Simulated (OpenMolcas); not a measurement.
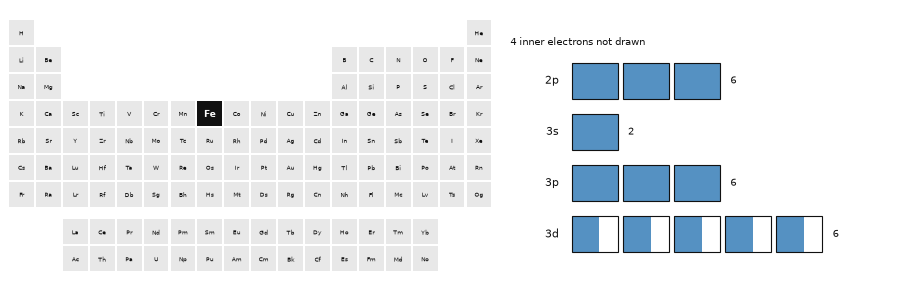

Left, the place of iron in the periodic table; right, the outer shells of the leading configuration of the lowest level: a box for each of the 2l + 1 orbitals, shaded by the share of the shell that is filled, with the electron count at the right.

Multiconfigurational calculation for Fe²⁺ (part 1 of 2)

System: Fe²⁺, among 4 point charges of −1 e at 2.06 Å, square (D4h), whose field is part of the energies.
Method: state-averaged CASSCF, active space 6 electrons in the shell 3d, basis ANO-RCC-VDZP, DKH2 scalar Hamiltonian, spin-orbit coupling by RASSI with atomic mean-field integrals (OpenMolcas).

**Summary**

- outcome: converged
- energy of the lowest spin-free term: −1272.59500 hartree
- energy of the lowest spin-orbit level: −1272.59561 hartree
- largest spread among components of a term: 0.0 cm⁻¹
- hardware: 1 CPU thread, shared host
- wall time: 46 s

**Remarks**

Without dynamic correlation the splittings between terms come out too large, often by 20 to 50 %. Caveats: point charges lack covalency, field too small at true ligand charges; small active space favours high spin, ground spin may be wrong.

**The input**
```
&GATEWAY
Coord
1

Fe 0.0 0.0 0.0
Basis=ANO-RCC-VDZP
Group=XYZ
NoMove
AngMom=0.0 0.0 0.0
AMFI
XField
2 Angstrom 0
2.060000 0.000000 0.000000 -1.000000
0.000000 2.060000 0.000000 -1.000000
&SEWARD
&RASSCF
FileOrb=start.orb
Symmetry=1
Spin=5
nActEl=6 0 0
Inactive=3 6
Ras2=5 0
CIRoot=5 5 1
SDav=5
CIMx=300
Iter=120 100
PrWF=0.3
OrbListing=Nothing
MaxOrb=0
>>> COPY $Project.JobIph JOB001
&RASSCF
FileOrb=start.orb
Symmetry=1
Spin=3
nActEl=6 0 0
Inactive=3 6
Ras2=5 0
CIRoot=45 45 1
SDav=45
CIMx=300
Iter=120 100
PrWF=0.3
OrbListing=Nothing
MaxOrb=0
>>> COPY $Project.JobIph JOB002
&RASSCF
FileOrb=start.orb
Symmetry=1
Spin=1
nActEl=6 0 0
Inactive=3 6
Ras2=5 0
CIRoot=50 50 1
SDav=50
CIMx=300
Iter=120 100
PrWF=0.3
OrbListing=Nothing
MaxOrb=0
>>> COPY $Project.JobIph JOB003
&RASSI
NrOfJobIphs=3 5 45 50
1 2 3 4 5
1 2 3 4 5 6 7 8 9 10 11 12 13 14 15 16 17 18 19 20 21 22 23 24 25 26 27
28 29 30 31 32 33 34 35 36 37 38 39 40 41 42 43 44 45
1 2 3 4 5 6 7 8 9 10 11 12 13 14 15 16 17 18 19 20 21 22 23 24 25 26 27
28 29 30 31 32 33 34 35 36 37 38 39 40 41 42 43 44 45 46 47 48 49 50
IphNames
JOB001
JOB002
JOB003
EJob
SpinOrbit
DIPRint=1.0
SOCoupling=1000.0
Subsets=2
Property=9
'ANGMOM' 1 'ANGMOM' 2 'ANGMOM' 3 'MLTPL  1' 1 'MLTPL  1' 2 'MLTPL  1' 3
'AMFI' 1 'AMFI' 2 'AMFI' 3
SOProperty=3
'ANGMOM' 1 'ANGMOM' 2 'ANGMOM' 3
```

The file start.orb holds starting orbitals from an earlier step. A driver script formed the levels outside the program, from RASSI's spin-orbit matrix and the active-space energies, averaged over the components of each term or state.

**Log (extracts)**
```
--- SEWARD ---
Basis set label: FE.ANO-RCC...5S4P2D1F.

      Electronic valence basis set:
      ------------------
      Associated Effective Charge  26.000000 au
      Associated Actual Charge     26.000000 au
      Nuclear Model: Point charge

      Shell  nPrim  nBasis  Cartesian Spherical Contaminant
         s      21       5        X
         p      15       4        X
         d      10       2                 X
         f       6       1                 X
                  Relativistic Douglas-Kroll-Hess integrals:
                    - DKH order of Hamiltonian: 2
                    - DKH order of Properties : 0
                  Atomic mean-field integrals
--- RASSCF ---
Wave function specifications:
      -----------------------------

      Number of closed shell electrons          18
      Number of electrons in active shells       6
      Max number of holes in RAS1 space          0
      Max nr of electrons in RAS3 space          0
      Number of inactive orbitals                9
      Number of active orbitals                  5
      Number of secondary orbitals              20
      Spin quantum number                      2.0
      State symmetry                             1
Orbital specifications:
      -----------------------

      Symmetry species                           1   2
                                                ag  au
      Frozen orbitals                            0   0
      Inactive orbitals                          3   6
      Active orbitals                            5   0
      RAS1 orbitals                              0   0
      RAS2 orbitals                              5   0
      RAS3 orbitals                              0   0
      Secondary orbitals                         7  13
      Deleted orbitals                           0   0
      Number of basis functions                 15  19
      Number of CSFs                             5
      Number of root(s) required                 5
      Iter CI   SX   CI       RASSCF       Energy    max ROT     max BLB   max BLB  Level Ln srch  Step   QN
          iter iter root      energy       change     param      element    value   shift minimum  type update
 Nr of preliminary CI iterations:   1
      Total energies have been shifted. Add                -1000.00 au
        1   1    6    0  -272.52947525    0.00E+00  -1.01E-01*   8  15 1  1.95E-01*  0.08   0.00    SX    NO
        2   1    7    0  -272.55737034   -2.79E-02* -5.29E-02    6  12 2  1.73E-01*  0.27   0.00    SX    NO
        3   1    6    0  -272.56960916   -1.22E-02*  3.52E-02    5  11 2 -1.00E-01*  0.13   0.00    SX    NO
        4   1    6    0  -272.57328119   -3.67E-03* -2.67E-02    6  12 2  7.44E-02*  0.23   0.00    SX    NO
        5   1    6    0  -272.57569200   -2.41E-03* -1.04E-02    5  11 2 -5.31E-02*  0.15   0.59    LS   YES
        6   1    6    0  -272.57793467   -2.24E-03*  2.63E-03    4  10 2 -3.60E-03*  0.18   1.05    QN   YES
        7   1    5    0  -272.57795196   -1.73E-05*  1.79E-03    6   9 1 -7.52E-04*  0.18   1.37    QN   YES
        8   1    5    0  -272.57795449   -2.53E-06* -2.42E-04    6  12 2  2.17E-04*  0.18   1.11    QN   YES
        9   1    4    0  -272.57795456   -6.56E-08*  1.63E-05    5  11 2  4.19E-05   0.18   1.11    QN   YES
       10   1    3    0  -272.57795456   -1.51E-09   2.32E-06    5  12 1  3.55E-06   0.18   1.10    QN   YES
      Convergence after 10 iterations
       11   1    3    0  -272.57795456   -3.89E-11   2.32E-06    7  14 1  9.47E-07   0.18   1.10    QN   YES
      Natural orbitals and occupation numbers for root  1
      sym 1:   2.000000   1.000000   1.000000   1.000000   1.000000
      Natural orbitals and occupation numbers for root  2
      sym 1:   1.000000   2.000000   1.000000   1.000000   1.000000
      Natural orbitals and occupation numbers for root  3
      sym 1:   1.000000   1.000000   1.000000   2.000000   1.000000
::    RASSCF root number  1 Total energy:  -1272.59500000
::    RASSCF root number  2 Total energy:  -1272.58732204
::    RASSCF root number  3 Total energy:  -1272.58732204
::    RASSCF root number  4 Total energy:  -1272.56621727
::    RASSCF root number  5 Total energy:  -1272.55391143
--- RASSCF ---
Wave function specifications:
      -----------------------------

      Number of closed shell electrons          18
      Number of electrons in active shells       6
      Max number of holes in RAS1 space          0
      Max nr of electrons in RAS3 space          0
      Number of inactive orbitals                9
      Number of active orbitals                  5
      Number of secondary orbitals              20
      Spin quantum number                      1.0
      State symmetry                             1
Orbital specifications:
      -----------------------

      Symmetry species                           1   2
                                                ag  au
      Frozen orbitals                            0   0
      Inactive orbitals                          3   6
      Active orbitals                            5   0
      RAS1 orbitals                              0   0
      RAS2 orbitals                              5   0
      RAS3 orbitals                              0   0
      Secondary orbitals                         7  13
      Deleted orbitals                           0   0
      Number of basis functions                 15  19
      Number of CSFs                            45
      Number of root(s) required                45
      Iter CI   SX   CI       RASSCF       Energy    max ROT     max BLB   max BLB  Level Ln srch  Step   QN
          iter iter root      energy       change     param      element    value   shift minimum  type update
 Nr of preliminary CI iterations:   1
      Total energies have been shifted. Add                -1000.00 au
        1   1    5    0  -272.42314524    0.00E+00   1.12E-02    8  15 1 -2.10E-02*  0.17   0.00    SX    NO
        2   1    6    0  -272.42370463   -5.59E-04* -5.08E-03    5  11 2 -2.22E-02*  0.15   0.00    SX    NO
        3   1    6    0  -272.42382849   -1.24E-04*  4.54E-03    4  12 2  1.25E-02*  0.17   0.00    SX    NO
        4   1    6    0  -272.42389533   -6.68E-05*  3.33E-03    5  11 2 -1.04E-02*  0.15   0.00    SX    NO
        5   1    6    0  -272.42393183   -3.65E-05*  1.43E-03    4  12 2  7.74E-03*  0.16   0.57    LS   YES
        6   1    4    0  -272.42398363   -5.18E-05* -9.57E-05    6  10 2 -7.64E-05   0.16   1.01    QN   YES
        7   1    4    0  -272.42398367   -4.00E-08*  6.00E-05    6  10 2 -3.17E-05   0.16   1.47    QN   YES
        8   1    3    0  -272.42398367   -6.12E-09  -5.36E-06    4  12 2  6.16E-06   0.16   1.05    QN   YES
      Convergence after  8 iterations
        9   1    3    0  -272.42398367   -1.13E-10  -5.36E-06    4  12 2  2.33E-06   0.16   1.05    QN   YES
      Natural orbitals and occupation numbers for root  1
      sym 1:   1.000042   1.907293   1.724583   1.000042   0.368040
      Natural orbitals and occupation numbers for root  2
      sym 1:   1.720788   1.771606   0.401250   1.067912   1.038444
      Natural orbitals and occupation numbers for root  3
      sym 1:   1.067912   1.038444   1.720788   1.771606   0.401250
::    RASSCF root number  1 Total energy:  -1272.49015567
::    RASSCF root number  2 Total energy:  -1272.48894401
::    RASSCF root number  3 Total energy:  -1272.48894401
::    RASSCF root number  4 Total energy:  -1272.48643431
::    RASSCF root number  5 Total energy:  -1272.48612873
::    RASSCF root number  6 Total energy:  -1272.48612873
::    RASSCF root number  7 Total energy:  -1272.48529060
::    RASSCF root number  8 Total energy:  -1272.48081411
::    RASSCF root number  9 Total energy:  -1272.47905507
::    RASSCF root number 10 Total energy:  -1272.47905507
::    RASSCF root number 11 Total energy:  -1272.47843784
::    RASSCF root number 12 Total energy:  -1272.47313773
::    RASSCF root number 13 Total energy:  -1272.47244701
::    RASSCF root number 14 Total energy:  -1272.47244701
::    RASSCF root number 15 Total energy:  -1272.46963190
::    RASSCF root number 16 Total energy:  -1272.46839308
::    RASSCF root number 17 Total energy:  -1272.46651340
::    RASSCF root number 18 Total energy:  -1272.46651340
::    RASSCF root number 19 Total energy:  -1272.46010774
::    RASSCF root number 20 Total energy:  -1272.46010774
::    RASSCF root number 21 Total energy:  -1272.45846708
::    RASSCF root number 22 Total energy:  -1272.45792185
::    RASSCF root number 23 Total energy:  -1272.45159099
::    RASSCF root number 24 Total energy:  -1272.45159099
::    RASSCF root number 25 Total energy:  -1272.44949138
::    RASSCF root number 26 Total energy:  -1272.44231832
::    RASSCF root number 27 Total energy:  -1272.44231832
::    RASSCF root number 28 Total energy:  -1272.44190731
::    RASSCF root number 29 Total energy:  -1272.44131373
::    RASSCF root number 30 Total energy:  -1272.44049134
--- RASSCF ---
Wave function specifications:
      -----------------------------

      Number of closed shell electrons          18
      Number of electrons in active shells       6
      Max number of holes in RAS1 space          0
      Max nr of electrons in RAS3 space          0
      Number of inactive orbitals                9
      Number of active orbitals                  5
      Number of secondary orbitals              20
      Spin quantum number                      0.0
      State symmetry                             1
Orbital specifications:
      -----------------------

      Symmetry species                           1   2
                                                ag  au
      Frozen orbitals                            0   0
      Inactive orbitals                          3   6
      Active orbitals                            5   0
      RAS1 orbitals                              0   0
      RAS2 orbitals                              5   0
      RAS3 orbitals                              0   0
      Secondary orbitals                         7  13
      Deleted orbitals                           0   0
      Number of basis functions                 15  19
      Number of CSFs                            50
      Number of root(s) required                50
      Iter CI   SX   CI       RASSCF       Energy    max ROT     max BLB   max BLB  Level Ln srch  Step   QN
          iter iter root      energy       change     param      element    value   shift minimum  type update
 Nr of preliminary CI iterations:   1
      Total energies have been shifted. Add                -1000.00 au
        1   1    5    0  -272.34741588    0.00E+00   5.38E-03    7  14 1 -9.18E-03*  0.15   0.00    SX    NO
        2   1    6    0  -272.34754918   -1.33E-04* -3.03E-03    4  12 2 -1.12E-02*  0.14   0.00    SX    NO
        3   1    6    0  -272.34757999   -3.08E-05* -2.58E-03    4  12 2  6.63E-03*  0.15   0.00    SX    NO
        4   1    6    0  -272.34759721   -1.72E-05*  1.98E-03    4  12 2 -5.59E-03*  0.14   0.00    SX    NO
        5   1    6    0  -272.34760732   -1.01E-05*  8.66E-04    4  12 2  4.29E-03*  0.15   0.56    LS   YES
        6   1    4    0  -272.34762335   -1.60E-05* -4.34E-05    5  11 2 -3.93E-05   0.15   1.00    QN   YES
        7   1    4    0  -272.34762336   -9.05E-09   2.89E-05    5  11 2 -1.34E-05   0.15   1.53    QN   YES
      Convergence after  7 iterations
        8   1    4    0  -272.34762336   -1.54E-09   2.89E-05    4  12 2  3.39E-06   0.15   1.53    QN   YES
      Natural orbitals and occupation numbers for root  1
      sym 1:   1.981674   1.003303   1.314661   1.003303   0.697060
      Natural orbitals and occupation numbers for root  2
      sym 1:   1.990377   1.000870   1.232397   1.000870   0.775485
      Natural orbitals and occupation numbers for root  3
      sym 1:   1.537307   1.692283   0.996318   1.285019   0.489073
::    RASSCF root number  1 Total energy:  -1272.44506362
::    RASSCF root number  2 Total energy:  -1272.44479795
::    RASSCF root number  3 Total energy:  -1272.43943988
::    RASSCF root number  4 Total energy:  -1272.43943988
::    RASSCF root number  5 Total energy:  -1272.43709307
::    RASSCF root number  6 Total energy:  -1272.43195319
::    RASSCF root number  7 Total energy:  -1272.43195319
::    RASSCF root number  8 Total energy:  -1272.43159080
::    RASSCF root number  9 Total energy:  -1272.43154947
::    RASSCF root number 10 Total energy:  -1272.43040097
::    RASSCF root number 11 Total energy:  -1272.42920774
::    RASSCF root number 12 Total energy:  -1272.42920774
::    RASSCF root number 13 Total energy:  -1272.42869926
::    RASSCF root number 14 Total energy:  -1272.41699476
::    RASSCF root number 15 Total energy:  -1272.41677709
::    RASSCF root number 16 Total energy:  -1272.41677709
::    RASSCF root number 17 Total energy:  -1272.41576299
::    RASSCF root number 18 Total energy:  -1272.41375172
::    RASSCF root number 19 Total energy:  -1272.41353795
::    RASSCF root number 20 Total energy:  -1272.41332084
::    RASSCF root number 21 Total energy:  -1272.41332084
::    RASSCF root number 22 Total energy:  -1272.41290774
::    RASSCF root number 23 Total energy:  -1272.40081198
::    RASSCF root number 24 Total energy:  -1272.39939492
::    RASSCF root number 25 Total energy:  -1272.39082072
::    RASSCF root number 26 Total energy:  -1272.37831310
::    RASSCF root number 27 Total energy:  -1272.37831310
::    RASSCF root number 28 Total energy:  -1272.37099983
::    RASSCF root number 29 Total energy:  -1272.37099983
::    RASSCF root number 30 Total energy:  -1272.36215785
```

(Continued in part 2.)
